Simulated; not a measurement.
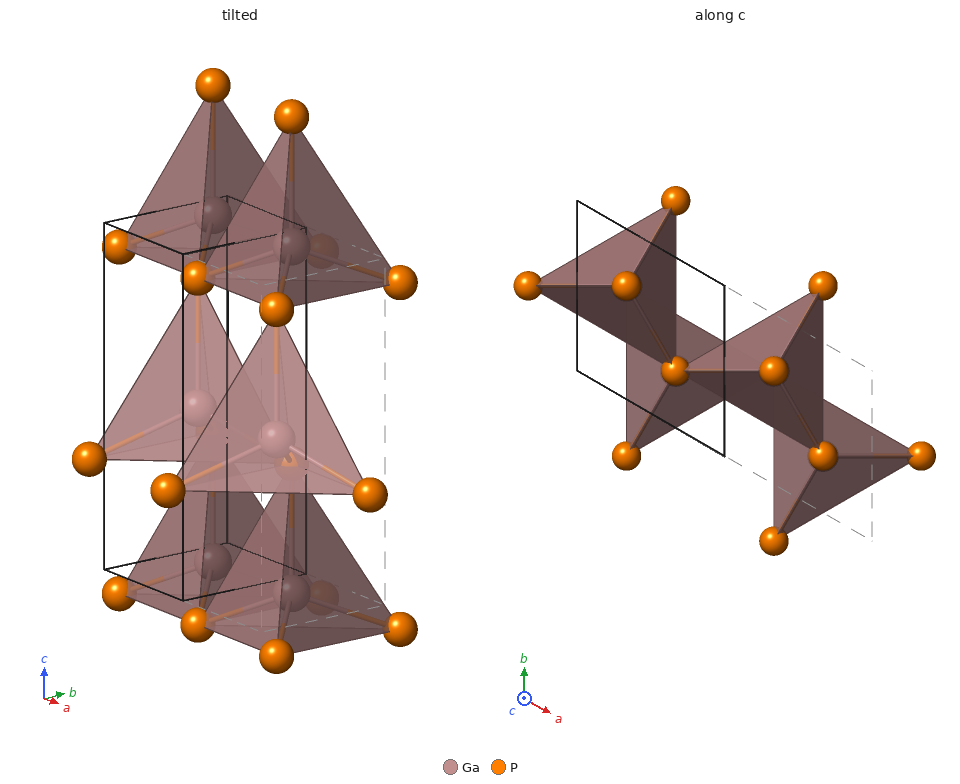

Structure drawing (polyhedral), viewed slightly off an axis and along the c axis. The structure is repeated 2×1×1 times; solid lines mark one conventional unit cell. Some atoms of the next cells are drawn as well.

GaP, space group P6_3mc (No. 186), a = 3.73 Å, b = 3.73 Å, c = 6.43 Å, α = 90.00°, β = 90.00°, γ = 120.00°.

Electronic-structure method: DFT PBEsol, scalar-relativistic, plane waves, PAW. Parameters: wavefunction cutoff 420 eV, a 12×12×4 mesh of k-points, Gaussian smearing of 0.05 eV, no spin polarisation.

**Predict the gap.**

A semiconductor at this level, with a gap of 1.40 eV on the k-mesh (the true edges may lie between mesh points, so the gap can be somewhat smaller).

**What is the computed pressure?**

The computed pressure is 3.9 GPa (compressed: it would expand). The stress isn't hydrostatic: its largest component is 7.0 GPa.

The structure was taken from a structure listed in the Materials Project. The cell was then strained or its atoms displaced on purpose. It was run through an electronic-structure code as a DFT input.

Time and hardware: the PBEsol single point behind this (4 atoms in its input) took 13 s on one thread of Intel Xeon at 2.7 GHz, with a peak memory of 0.37 GiB. Command: `dft run input.yaml --threads 1 --pin off --max-ram 2560MiB --backend cpu --events-out ev --progress --plain --runs-dir out`. The host was shared, so the time is rough. The program was a development build.
